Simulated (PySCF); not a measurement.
**AlCNCl2O (SMILES O=C=[N][Al]([Cl])[Cl]) at BP86/ANO-RCC-VDZP (sfX2C)**

What is the vertical ionisation energy of AlCNCl2O at BP86/ANO-RCC-VDZP (sfX2C)? Input form: a Python script.

Program for the calculation: PySCF 2.14.0.

## Step 1: The structure to begin with

AlCNCl2O has 6 atoms, charge 0, and is taken as a singlet. As SMILES, `O=C=[N][Al]([Cl])[Cl]`. Geometry: a GFN2-xTB relaxation, a rough one for these elements and not checked as a minimum.

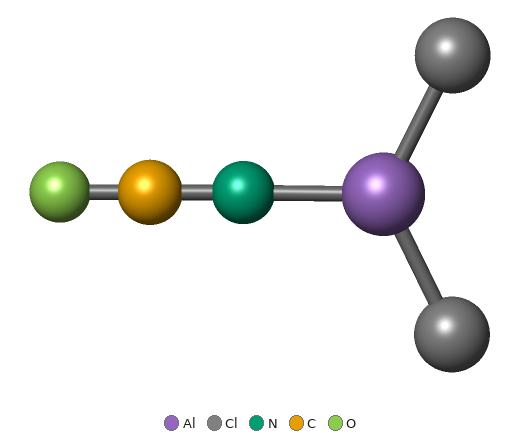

Viewed from a chosen angle; aluminium purple, chlorine grey, nitrogen teal, carbon amber, oxygen green.

## Step 2: The energy at BP86/ANO-RCC-VDZP (sfX2C)

Input file job.py:

```python
from pyscf import gto, dft

molecule = gto.M(
    atom='''
Al     1.129319     1.951199    -0.006236
Cl     4.926025     1.675507     0.075778
Cl    -0.993108     5.113542    -0.065649
N     -0.576914    -0.977688    -0.023338
C     -1.699412    -2.936067    -0.000869
O     -2.785891    -4.826512     0.020296
''',
    unit='bohr',
    max_memory=1860,
    verbose=4,
    basis='ano-rcc-vdzp',
)

mf = dft.RKS(molecule, xc='bp86')
mf = mf.sfx2c1e()
mf.conv_tol = 1e-10
mf.grids.level = 4
mf.kernel()
if not mf.converged:
    mf = mf.newton().run(mf.mo_coeff, mf.mo_occ)

e_tot = mf.e_tot
print('Final energy', e_tot)
```

Run with:

```bash
$ OMP_NUM_THREADS=1 python job.py
```

Log:

```text
PySCF version 2.14.0

[INPUT] num. atoms = 6
[INPUT] num. electrons = 68
[INPUT] charge = 0
[INPUT] spin (= nelec alpha-beta = 2S) = 0
[INPUT] symmetry False subgroup None
[INPUT] Mole.unit = bohr
[INPUT] Symbol           X                Y                Z      unit          X                Y                Z       unit  Magmom
[INPUT]  1 Al     0.597609878659   1.032530044770  -0.003299949087 AA    1.129319000000   1.951199000000  -0.006236000000 Bohr   0.0
[INPUT]  2 Cl     2.606740170422   0.886640121137   0.040099990689 AA    4.926025000000   1.675507000000   0.075778000000 Bohr   0.0
[INPUT]  3 Cl    -0.525530121582   2.705969893482  -0.034739954720 AA   -0.993108000000   5.113542000000  -0.065649000000 Bohr   0.0
[INPUT]  4 N     -0.305289741461  -0.517370208990  -0.012349937748 AA   -0.576914000000  -0.977688000000  -0.023338000000 Bohr   0.0
[INPUT]  5 C     -0.899290102364  -1.553699746134  -0.000459854996 AA   -1.699412000000  -2.936067000000  -0.000869000000 Bohr   0.0
[INPUT]  6 O     -1.474230029307  -2.554080158632   0.010740180673 AA   -2.785891000000  -4.826512000000   0.020296000000 Bohr   0.0

nuclear repulsion = 356.627174450427
number of shells = 18
number of NR pGTOs = 417
number of NR cGTOs = 96
basis = ano-rcc-vdzp
ecp = {}

******** <class 'pyscf.x2c.sfx2c1e.sfX2C1eRKS'> ********
method = sfX2C1eRKS
initial guess = minao
damping factor = 0
level_shift factor = 0
DIIS = <class 'pyscf.scf.diis.CDIIS'>
diis_start_cycle = 1
diis_space = 8
diis_damp = 0
SCF conv_tol = 1e-10
SCF conv_tol_grad = None
SCF max_cycles = 50
direct_scf = True
direct_scf_tol = 1e-13
XC library pyscf.dft.libxc version 7.0.0
    S. Lehtola, C. Steigemann, M. J.T. Oliveira, and M. A.L. Marques.,  SoftwareX 7, 1–5 (2018)
XC functionals = bp86
    A. D. Becke.,  Phys. Rev. A 38, 3098 (1988)
    J. P. Perdew.,  Phys. Rev. B 33, 8822 (1986)
radial grids:
    Treutler-Ahlrichs [JCP 102, 346 (1995); DOI:10.1063/1.469408] (M4) radial grids

becke partition: Becke, JCP 88, 2547 (1988); DOI:10.1063/1.454033
pruning grids: <function nwchem_prune>
grids dens level: 4
symmetrized grids: False
atomic radii adjust function: <function treutler_atomic_radii_adjust>
small_rho_cutoff = 0

******** <class 'pyscf.x2c.sfx2c1e.SpinFreeX2CHelper'> ********
approx = 1e
xuncontract = 1
Set gradient conv threshold to 1e-05
Initial guess from minao.
tot grids = 170816
init E= -1335.57297766257
  HOMO = -0.345712918126585  LUMO = -0.0834362935849091  gap/eV = 7.13691
cycle= 1 E= -1334.54168458389  delta_E= 1.03  |g|= 0.842  |ddm|= 3.78
  HOMO = -0.170877131493544  LUMO = -0.0714654634550373  gap/eV = 2.70513
cycle= 2 E= -1333.7866405551  delta_E= 0.755  |g|= 2.06  |ddm|= 2.34
  HOMO = -0.252842541690899  LUMO = -0.066726804737165  gap/eV = 5.06447
cycle= 3 E= -1334.61900277164  delta_E= -0.832  |g|= 0.589  |ddm|=    2
  HOMO = -0.276137033591628  LUMO = -0.0781770204435102  gap/eV = 5.38677
cycle= 4 E= -1334.6948042245  delta_E= -0.0758  |g|= 0.145  |ddm|= 0.662
  HOMO = -0.274601755231433  LUMO = -0.0825452155026873  gap/eV = 5.22612
cycle= 5 E= -1334.69866645142  delta_E= -0.00386  |g|= 0.0555  |ddm|= 0.161
  HOMO = -0.274361304685247  LUMO = -0.0830697296279457  gap/eV = 5.20531
cycle= 6 E= -1334.69939396283  delta_E= -0.000728  |g|= 0.0156  |ddm|= 0.0667
  HOMO = -0.27364612424712  LUMO = -0.0818538416781234  gap/eV = 5.21893
cycle= 7 E= -1334.69946712894  delta_E= -7.32e-05  |g|= 0.00405  |ddm|= 0.0198
  HOMO = -0.273743662435357  LUMO = -0.0819160320345613  gap/eV = 5.21990
cycle= 8 E= -1334.69947151714  delta_E= -4.39e-06  |g|= 0.000398  |ddm|= 0.00453
  HOMO = -0.273838542856377  LUMO = -0.0819426992221093  gap/eV = 5.22175
cycle= 9 E= -1334.69947156895  delta_E= -5.18e-08  |g|= 0.000217  |ddm|= 0.000648
  HOMO = -0.273817054994592  LUMO = -0.0819456372673466  gap/eV = 5.22109
cycle= 10 E= -1334.69947155818  delta_E= 1.08e-08  |g|= 3.1e-05  |ddm|= 0.000276
  HOMO = -0.273817727762005  LUMO = -0.081942829219102  gap/eV = 5.22118
cycle= 11 E= -1334.69947158353  delta_E= -2.54e-08  |g|= 1.19e-05  |ddm|= 4.79e-05
  HOMO = -0.273816742622703  LUMO = -0.0819427604871557  gap/eV = 5.22116
cycle= 12 E= -1334.69947158357  delta_E= -3.91e-11  |g|= 2.86e-06  |ddm|= 1.43e-05
  HOMO = -0.273816889844625  LUMO = -0.0819428705191365  gap/eV = 5.22116
Extra cycle  E= -1334.69947158357  delta_E= 1.82e-12  |g|= 3.62e-06  |ddm|= 6.59e-06
converged SCF energy = -1334.69947158357
Final energy -1334.6994715835674
```

Run time: 38 s. Hardware: 1 thread of Arm Neoverse V2, shared host; peak memory 0.51 GiB.

## Step 3: The doublet cation

Input file job.py:

```python
from pyscf import gto, dft

mol = gto.M(
    atom='''
Al       0.597610       1.032530      -0.003300
Cl       2.606740       0.886640       0.040100
Cl      -0.525530       2.705970      -0.034740
N       -0.305290      -0.517370      -0.012350
C       -0.899290      -1.553700      -0.000460
O       -1.474230      -2.554080       0.010740
''',
    spin=1,
    charge=1,
    basis='ano-rcc-vdzp',
    verbose=4,
    max_memory=1860,
)

myscf = dft.UKS(mol)
myscf.xc = 'bp86'
myscf = myscf.sfx2c1e()
myscf.grids.level = 4
myscf.conv_tol = 1e-10
myscf.kernel()
if not myscf.converged:
    myscf = myscf.newton().run(myscf.mo_coeff, myscf.mo_occ)

e_tot = myscf.e_tot
print('Final energy', e_tot)
```

Run with:

```bash
$ OMP_NUM_THREADS=1 python job.py
```

Log:

```text
PySCF version 2.14.0

[INPUT] num. atoms = 6
[INPUT] num. electrons = 67
[INPUT] charge = 1
[INPUT] spin (= nelec alpha-beta = 2S) = 1
[INPUT] symmetry False subgroup None
[INPUT] Mole.unit = angstrom
[INPUT] Symbol           X                Y                Z      unit          X                Y                Z       unit  Magmom
[INPUT]  1 Al     0.597610000000   1.032530000000  -0.003300000000 AA    1.129319229301   1.951198915397  -0.006236096211 Bohr   0.0
[INPUT]  2 Cl     2.606740000000   0.886640000000   0.040100000000 AA    4.926024677949   1.675506771084   0.075778017595 Bohr   0.0
[INPUT]  3 Cl    -0.525530000000   2.705970000000  -0.034740000000 AA   -0.993107770243   5.113542201289  -0.065649085567 Bohr   0.0
[INPUT]  4 N     -0.305290000000  -0.517370000000  -0.012350000000 AA   -0.576914488568  -0.977687605066  -0.023338117638 Bohr   0.0
[INPUT]  5 C     -0.899290000000  -1.553700000000  -0.000460000000 AA   -1.699411806560  -2.936067479737  -0.000869274017 Bohr   0.0
[INPUT]  6 O     -1.474230000000  -2.554080000000   0.010740000000 AA   -2.785890944618  -4.826511700229   0.020295658578 Bohr   0.0

nuclear repulsion = 356.627185261829
number of shells = 18
number of NR pGTOs = 417
number of NR cGTOs = 96
basis = ano-rcc-vdzp
ecp = {}

******** <class 'pyscf.x2c.sfx2c1e.sfX2C1eUKS'> ********
method = sfX2C1eUKS
initial guess = minao
damping factor = 0
level_shift factor = 0
DIIS = <class 'pyscf.scf.diis.CDIIS'>
diis_start_cycle = 1
diis_space = 8
diis_damp = 0
SCF conv_tol = 1e-10
SCF conv_tol_grad = None
SCF max_cycles = 50
direct_scf = True
direct_scf_tol = 1e-13
number electrons alpha = 34  beta = 33
XC library pyscf.dft.libxc version 7.0.0
    S. Lehtola, C. Steigemann, M. J.T. Oliveira, and M. A.L. Marques.,  SoftwareX 7, 1–5 (2018)
[... 22 lines left out ...]
[... the frontier-level lines of each cycle are left out ...]
[... 62 lines left out ...]
SCF not converged.
SCF energy = -1334.31381940574 after 50 cycles  <S^2> = 0.75333699  2S+1 = 2.0033342
[... 1 line left out ...]
******** <class 'pyscf.soscf.newton_ah.SecondOrdersfX2C1eUKS'> ********
method = SecondOrdersfX2C1eUKS
initial guess = minao
damping factor = 0
level_shift factor = 0
DIIS = <class 'pyscf.scf.diis.CDIIS'>
diis_start_cycle = 1
diis_space = 8
diis_damp = 0
SCF conv_tol = 1e-10
SCF conv_tol_grad = None
SCF max_cycles = 50
direct_scf = True
direct_scf_tol = 1e-13
number electrons alpha = 34  beta = 33
XC library pyscf.dft.libxc version 7.0.0
    S. Lehtola, C. Steigemann, M. J.T. Oliveira, and M. A.L. Marques.,  SoftwareX 7, 1–5 (2018)
XC functionals = bp86
    A. D. Becke.,  Phys. Rev. A 38, 3098 (1988)
    J. P. Perdew.,  Phys. Rev. B 33, 8822 (1986)
radial grids:
    Treutler-Ahlrichs [JCP 102, 346 (1995); DOI:10.1063/1.469408] (M4) radial grids

becke partition: Becke, JCP 88, 2547 (1988); DOI:10.1063/1.454033
pruning grids: <function nwchem_prune>
grids dens level: 4
symmetrized grids: False
atomic radii adjust function: <function treutler_atomic_radii_adjust>
small_rho_cutoff = 0

******** <class 'pyscf.x2c.sfx2c1e.SpinFreeX2CHelper'> ********
approx = 1e
xuncontract = 1
******** <class 'pyscf.x2c.sfx2c1e.sfX2C1eUKS'> Newton solver flags ********
SCF tol = 1e-10
conv_tol_grad = None
max. SCF cycles = 50
direct_scf = True
direct_scf_tol = 1e-13
max_cycle_inner = 12
max_stepsize = 0.05
ah_start_tol = 1e+09
ah_level_shift = 0
ah_conv_tol = 1e-12
ah_lindep = 1e-14
ah_start_cycle = 1
ah_max_cycle = 40
ah_grad_trust_region = 2.5
kf_interval = 4
kf_trust_region = 5
canonicalization = True
Set conv_tol_grad to 1e-05
Initial guess E= -1334.31381940574  |g|= 4.70785e-05
macro= 0  E= -1334.3138194076  delta_E= -1.8531e-09  |g|= 4.70785e-05  1 KF 4 JK
macro= 1  E= -1334.3138194076  delta_E= -4.54747e-13  |g|= 3.64028e-06  1 KF 2 JK
Canonicalize SCF orbitals
macro X = 2  E=-1334.3138194076  |g|= 3.64028e-06  total 3 KF 9 JK
converged SCF energy = -1334.3138194076  <S^2> = 0.75333687  2S+1 = 2.0033341
Final energy -1334.3138194075964
```

Wall time 74 s (1 thread of Arm Neoverse V2, shared host); peak memory 0.66 GiB.

## Step 4: Summary of results

Level: BP86/ANO-RCC-VDZP (sfX2C).

| quantity | value |
| --- | --- |
| singlet AlCNCl2O: total energy | -1334.69947 Eh |
| singlet AlCNCl2O: dipole moment | 1.56 D |
| singlet AlCNCl2O: HOMO energy | -7.45 eV |
| singlet AlCNCl2O: LUMO energy | -2.23 eV |
| singlet AlCNCl2O: HOMO–LUMO gap | 5.22 eV |
| doublet cation: total energy | -1334.31382 Eh |
| doublet cation: HOMO energy (highest over α and β) | -13.79 eV |
| doublet cation: LUMO energy (lowest over α and β) | -13.34 eV |
| doublet cation: ⟨S²⟩ | 0.753 |
| vertical ionisation energy (to the doublet cation) | 10.494 eV |

What this shows: Removing an electron at fixed nuclei costs 10.49 eV (242 kcal/mol). −ε(HOMO) before ionisation, 7.45 eV, is 3.04 eV below this ionisation energy. Mulliken charges (singlet AlCNCl2O) run from -0.21 on O6 to +0.59 on Al1; they depend strongly on the basis.
